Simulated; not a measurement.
CH₉BOSi: geometry relaxation

CH₉BOSi, computed with RKS PBE0-D4/def2-SVP.

The input holds or restrains some coordinates. Figures and captions count atoms from 1; the log counts them from 0 in places.

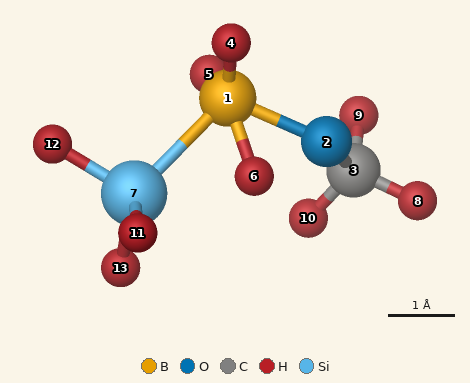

*The structure as given in the input (ball-and-stick view, seen at a tilt; atoms are numbered from 1 in the order of the input).*

Input file
```yaml
crystal:
  periodic: [false, false, false]
  atoms:
    - {symbol: B, position_ang: [-0.783600, -0.176100, 0.605900]}
    - {symbol: O, position_ang: [0.565900, 0.684900, 1.031700]}
    - {symbol: C, position_ang: [0.803600, 1.831500, 0.264800]}
    - {symbol: H, position_ang: [-1.202200, -0.625500, 1.613300]}
    - {symbol: H, position_ang: [-1.518800, 0.545200, 0.025300]}
    - {symbol: H, position_ang: [0.477400, -0.386200, 0.323400]}
    - {symbol: Si, position_ang: [-0.269400, -1.744300, -0.731500]}
    - {symbol: H, position_ang: [1.743800, 2.270100, 0.607300]}
    - {symbol: H, position_ang: [-0.003500, 2.558900, 0.399900]}
    - {symbol: H, position_ang: [0.886800, 1.605300, -0.805000]}
    - {symbol: H, position_ang: [0.598700, -2.838100, -0.273900]}
    - {symbol: H, position_ang: [-1.569000, -2.356400, -1.011300]}
    - {symbol: H, position_ang: [0.270300, -1.369300, -2.049900]}
basis:
  gaussian: {orbitals: def2-SVP}
hamiltonian: {xc: pbe0, dispersion: d4}
relax: {f_tol: 0.04, max_steps: 150, escape_saddle: false, constraints: [{distance: [0, 6]}, {distance: [1, 5]}, {distance: [0, 1]}, {distance: [5, 6]}]}
```

Command:
```bash
dft run in.yaml --threads 4 --pin off --events-out ev --progress --plain --max-ram 9574MiB
```

Log
```
Functional definition: PBE0
  name "PBE0"
  cite "Adamo & Barone, J. Chem. Phys. 110, 6158 (1999) doi:10.1063/1.478522"
  cite "Perdew, Burke & Ernzerhof, Phys. Rev. Lett. 77, 3865 (1996) doi:10.1103/PhysRevLett.77.3865"
  parent pbe
  parameter a = 0.25
  parameter kappa = 0.804
  parameter beta = 0.06672455060314922
  exchange = (1 - a)*pbe_x(kappa = kappa, mu = beta*pi^2/3) + a*exact_x
  correlation = pbe_c(beta = beta)
1136 factors; integrals over basis functions are off by at most 4.4e-4 eV
mean field evaluation 1: about -11765.8257 eV, gradient 3.6e1 eV
mean field evaluation 2: about -11764.0402 eV, gradient 4.8e1 eV
mean field evaluation 4: about -11768.9908 eV, gradient 1.9e0 eV
mean field evaluation 8: about -11769.0280 eV, gradient 1.0e-1 eV
mean field evaluation 16: about -11769.0280 eV, gradient 1.0e-5 eV
mean field -11769.02798465 eV, -432.5038011022 hartree, gradient 1.0e-5 eV, S^2 0.000000; 0 other end points of the search recorded, 0 dependent functions left out
the calculation of the forces begins
reference -11769.02801367 eV, -432.5038021688 hartree; 21, 21 occupied and 84, 84 virtual orbitals, 1136 factors
relax step   1: F+E_penalty+E_count = -11769.21349090 eV  Δ(F+E_penalty+E_count) = +0.000e0 eV  max|allowed force component| = 1.051e0 eV/Å  Δτ_max = 0.0000 Å  (26 SCF iters, accepted)
  distance B 0 - Si 6 held at 2.124216 Å   reaction = -7.5427e-1 eV/Å
  distance O 1 - H 5 held at 1.287158 Å   reaction = +7.4871e-1 eV/Å
  distance B 0 - O 1 held at 1.656435 Å   reaction = +8.5878e-1 eV/Å
  distance H 5 - Si 6 held at 1.874823 Å   reaction = +4.0715e-1 eV/Å
these checks for a lower state are left out or cut short: starts, cluster_reference, orbital_swaps, neighbouring_geometries, increment
1136 factors; integrals over basis functions are off by at most 5.9e-4 eV
mean field -11769.20038181 eV, -432.5101365810 hartree, gradient 1.1e-5 eV, S^2 0.000000; 0 other end points of the search recorded, 0 dependent functions left out
the calculation of the forces begins
reference -11769.20041080 eV, -432.5101376464 hartree; 21, 21 occupied and 84, 84 virtual orbitals, 1136 factors
relax step   2: F+E_penalty+E_count = -11769.38758705 eV  Δ(F+E_penalty+E_count) = -1.741e-1 eV  max|allowed force component| = 4.040e-1 eV/Å  Δτ_max = 0.1751 Å  (29 SCF iters, accepted)
  distance B 0 - Si 6 held at 2.124216 Å   reaction = -3.2937e-1 eV/Å
  distance O 1 - H 5 held at 1.287158 Å   reaction = +4.8487e-1 eV/Å
  distance B 0 - O 1 held at 1.656435 Å   reaction = +8.9405e-1 eV/Å
  distance H 5 - Si 6 held at 1.874823 Å   reaction = +3.4560e-1 eV/Å
these checks for a lower state are left out or cut short: starts, cluster_reference, orbital_swaps, neighbouring_geometries, increment
1136 factors; integrals over basis functions are off by at most 6.0e-4 eV
mean field -11769.22157741 eV, -432.5109155051 hartree, gradient 2.4e-5 eV, S^2 0.000000; 0 other end points of the search recorded, 0 dependent functions left out
the calculation of the forces begins
reference -11769.22160644 eV, -432.5109165719 hartree; 21, 21 occupied and 84, 84 virtual orbitals, 1136 factors
relax step   3: F+E_penalty+E_count = -11769.40859224 eV  Δ(F+E_penalty+E_count) = -2.101e-2 eV  max|allowed force component| = 2.137e-1 eV/Å  Δτ_max = 0.0491 Å  (29 SCF iters, accepted)
  distance B 0 - Si 6 held at 2.124216 Å   reaction = -4.1364e-1 eV/Å
  distance O 1 - H 5 held at 1.287158 Å   reaction = +5.3201e-1 eV/Å
  distance B 0 - O 1 held at 1.656435 Å   reaction = +9.5730e-1 eV/Å
  distance H 5 - Si 6 held at 1.874823 Å   reaction = +2.1573e-1 eV/Å
these checks for a lower state are left out or cut short: starts, cluster_reference, orbital_swaps, neighbouring_geometries, increment
1136 factors; integrals over basis functions are off by at most 6.1e-4 eV
mean field evaluation 32: about -11769.1962 eV, gradient 4.0e-3 eV
mean field -11769.22603962 eV, -432.5110794883 hartree, gradient 2.5e-5 eV, S^2 0.000000; 0 other end points of the search recorded, 0 dependent functions left out
the calculation of the forces begins
reference -11769.22606865 eV, -432.5110805549 hartree; 21, 21 occupied and 84, 84 virtual orbitals, 1136 factors
relax step   4: F+E_penalty+E_count = -11769.41312486 eV  Δ(F+E_penalty+E_count) = -4.533e-3 eV  max|allowed force component| = 2.441e-2 eV/Å  Δτ_max = 0.0249 Å  (29 SCF iters, accepted)
```

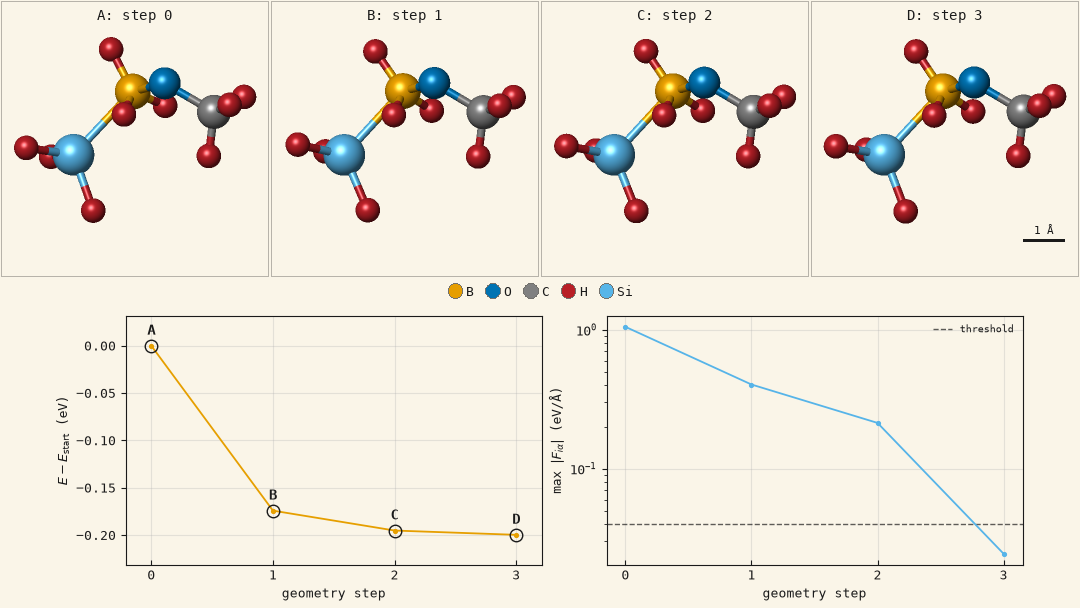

*Frames of the restrained relaxation (ball-and-stick view, seen at a tilt) above the curves, on which the letters mark them (the first geometry is step 0 here and step 1 in the log).*

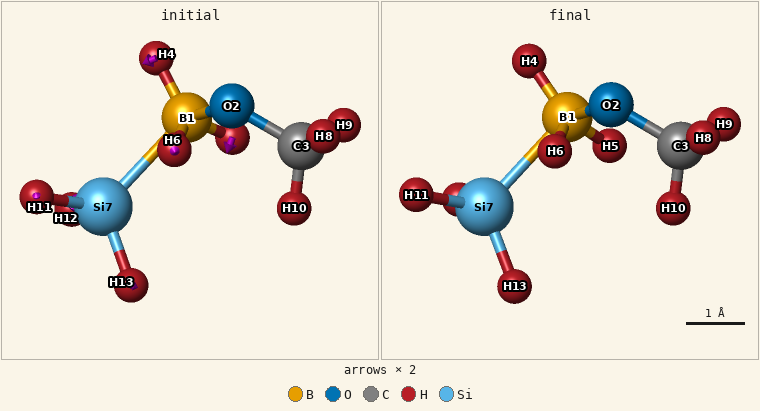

*Before (left) and after (right) the restrained relaxation, at one scale (ball-and-stick view, seen at a tilt). The pink arrows give the displacements, magnified 2 times.*

The largest move after the best rigid fit is that of H12, 0.22 Å. By element the largest moves are H 0.22 Å, Si 0.04 Å, O 0.02 Å, C 0.01 Å, B 0.01 Å. Distances before and after: B1–H6 1.309 → 1.390 Å, Si7–H12 1.464 → 1.493 Å, Si7–H11 1.469 → 1.497 Å, B1–H4 1.180 → 1.206 Å. Among the angles that change: B1–Si7–H12 102.4° → 93.0°, H5–B1–Si7 107.0° → 100.0°, H4–B1–Si7 110.0° → 103.9°. Over 3 geometry steps the energy falls by 0.200 eV. The largest force component left free by the constraints goes from 1.1 to 0.024 eV/Å. (Atoms are counted from 1 in the order of the input.)

```
  distance B 0 - Si 6 held at 2.124216 Å   reaction = -3.2155e-1 eV/Å
  distance O 1 - H 5 held at 1.287158 Å   reaction = +5.1584e-1 eV/Å
  distance B 0 - O 1 held at 1.656435 Å   reaction = +1.0643e0 eV/Å
  distance H 5 - Si 6 held at 1.874823 Å   reaction = +9.9721e-2 eV/Å
1136 factors; integrals over basis functions are off by at most 6.1e-4 eV
mean field -11769.22603962 eV, -432.5110794883 hartree, gradient 2.5e-5 eV, S^2 0.000000; 1 other end points of the search recorded, 0 dependent functions left out
the calculation of the forces begins
reference -11769.22606865 eV, -432.5110805549 hartree; 21, 21 occupied and 84, 84 virtual orbitals, 1136 factors
Total energy: -11769.41315388 eV, -432.5179558105 hartree
Atom 0 at    -0.790549    -0.169578     0.609767 Å, force     0.783910     0.772510     0.473866 eV/Å
Atom 1 at     0.563864     0.674863     1.052783 Å, force    -0.881806    -0.968319    -0.585591 eV/Å
Atom 2 at     0.799480     1.823328     0.271165 Å, force     0.017163     0.024415    -0.013494 eV/Å
Atom 3 at    -1.239021    -0.754671     1.564780 Å, force    -0.006696    -0.007289     0.005464 eV/Å
Atom 4 at    -1.511729     0.482167    -0.112356 Å, force     0.004223     0.005359    -0.009286 eV/Å
Atom 5 at     0.550932    -0.378641     0.313365 Å, force    -0.024435     0.344770     0.239263 eV/Å
Atom 6 at    -0.236811    -1.724489    -0.727363 Å, force     0.142248    -0.170618    -0.150693 eV/Å
Atom 7 at     1.756267     2.266393     0.586949 Å, force    -0.014419    -0.004852    -0.003784 eV/Å
Atom 8 at    -0.008892     2.560245     0.413972 Å, force     0.009190    -0.013797     0.008943 eV/Å
Atom 9 at     0.859928     1.589755    -0.808022 Å, force    -0.007438     0.001610     0.016070 eV/Å
Atom 10 at     0.625662    -2.841466    -0.226812 Å, force    -0.016529     0.024257    -0.006344 eV/Å
Atom 11 at    -1.640681    -2.215588    -0.863300 Å, force     0.009954     0.000871     0.004510 eV/Å
Atom 12 at     0.271552    -1.312319    -2.074926 Å, force    -0.015367    -0.008917     0.021075 eV/Å
Dipole moment:     0.201566     0.197290    -0.239829 e Å
```

Trajectory as extended XYZ (Å, eV, eV/Å), 4 frames, from step=1 to step=4
```
13
Properties=species:S:1:pos:R:3:forces:R:3 step=1 energy=-11769.21349
B    -0.7836   -0.1761    0.6059    0.2600   1.2264   0.9008
O     0.5659    0.6849    1.0317   -0.7102  -1.3736  -0.3055
C     0.8036    1.8315    0.2648    0.0047  -0.1129  -0.0382
H    -1.2022   -0.6255    1.6133   -0.2296  -0.6608   0.4393
H    -1.5188    0.5452    0.0253   -0.4044   0.1732  -0.7422
H     0.4774   -0.3862    0.3234    0.9405   0.3207  -0.0649
Si   -0.2694   -1.7443   -0.7315    0.2382   0.0654  -0.1049
H     1.7438    2.2701    0.6073    0.2466   0.1331   0.0332
H    -0.0035    2.5589    0.3999   -0.2242   0.1814   0.0166
H     0.8868    1.6053   -0.8050    0.0282  -0.0093  -0.2912
H     0.5987   -2.8381   -0.2739    0.3409  -0.2637   0.3779
H    -1.5690   -2.3564   -1.0113   -0.6885  -0.0253   0.1320
H     0.2703   -1.3693   -2.0499    0.1977   0.3453  -0.3529
13
Properties=species:S:1:pos:R:3:forces:R:3 step=2 energy=-11769.38759
B    -0.7773   -0.1715    0.6182    0.2867   0.6725   0.5070
O     0.5819    0.6755    1.0416   -1.0658  -1.0120  -0.3604
C     0.8122    1.8193    0.2591   -0.0024   0.0664   0.0069
H    -1.2270   -0.7697    1.5695    0.0827   0.0775   0.0104
H    -1.5400    0.4507   -0.0920    0.1273   0.0954   0.0248
H     0.5208   -0.3876    0.3184    0.2825   0.1377  -0.0448
Si   -0.2629   -1.7252   -0.7360    0.1971   0.0770   0.0708
H     1.7593    2.2693    0.5867    0.0573   0.0350  -0.0052
H    -0.0022    2.5480    0.3941   -0.0399   0.0491  -0.0001
H     0.8867    1.5876   -0.8165   -0.0008  -0.0317  -0.0803
H     0.6237   -2.7933   -0.1888    0.0131  -0.1240  -0.0872
H    -1.6548   -2.2454   -0.9066    0.0749   0.0449   0.0304
H     0.2797   -1.2578   -2.0477   -0.0127  -0.0879  -0.0724
13
Properties=species:S:1:pos:R:3:forces:R:3 step=3 energy=-11769.40859
B    -0.7857   -0.1718    0.6131    0.4949   0.7921   0.5489
O     0.5687    0.6763    1.0489   -0.9385  -1.0023  -0.5021
C     0.8038    1.8215    0.2656    0.0233   0.0466  -0.0136
H    -1.2333   -0.7549    1.5746    0.0464   0.0232  -0.0535
H    -1.5273    0.4787   -0.0958    0.0927  -0.0255   0.0105
H     0.5354   -0.3817    0.3166    0.1375   0.2717   0.1262
Si   -0.2463   -1.7260   -0.7307    0.1736  -0.1002  -0.0970
H     1.7556    2.2682    0.5890    0.0061   0.0104  -0.0066
H    -0.0077    2.5557    0.4001   -0.0076   0.0021   0.0073
H     0.8751    1.5867   -0.8116   -0.0089  -0.0111  -0.0170
H     0.6271   -2.8298   -0.2215   -0.0249   0.0010  -0.0199
H    -1.6450   -2.2292   -0.8837    0.0336   0.0210   0.0162
H     0.2796   -1.2937   -2.0645   -0.0282  -0.0291   0.0005
13
Properties=species:S:1:pos:R:3:forces:R:3 step=4 energy=-11769.41312
B    -0.7905   -0.1696    0.6098    0.7839   0.7725   0.4739
O     0.5639    0.6749    1.0528   -0.8818  -0.9683  -0.5856
C     0.7995    1.8233    0.2712    0.0172   0.0244  -0.0135
H    -1.2390   -0.7547    1.5648   -0.0067  -0.0073   0.0055
H    -1.5117    0.4822   -0.1124    0.0042   0.0054  -0.0093
H     0.5509   -0.3786    0.3134   -0.0244   0.3448   0.2393
Si   -0.2368   -1.7245   -0.7274    0.1422  -0.1706  -0.1507
H     1.7563    2.2664    0.5869   -0.0144  -0.0049  -0.0038
H    -0.0089    2.5602    0.4140    0.0092  -0.0138   0.0089
H     0.8599    1.5898   -0.8080   -0.0074   0.0016   0.0161
H     0.6257   -2.8415   -0.2268   -0.0165   0.0243  -0.0063
H    -1.6407   -2.2156   -0.8633    0.0100   0.0009   0.0045
H     0.2716   -1.3123   -2.0749   -0.0154  -0.0089   0.0211
```

Key numbers

- outcome: converged under the restraints of the input
- total energy: −11769.4132 eV
- mean-field energy: −11769.2261 eV
- dispersion energy: −0.1871 eV
- SCF solution under orbital rotations: stable
- largest force (length of the vector) at the end, held atoms and coordinates included: 1.435 eV/Å
- dipole moment: 1.78 D
- hardware: 4 threads of Arm Neoverse V1, 23 GiB of memory available, shared host
- wall time: 8 s (CPU time 28 s)
- peak memory: 0.22 GiB
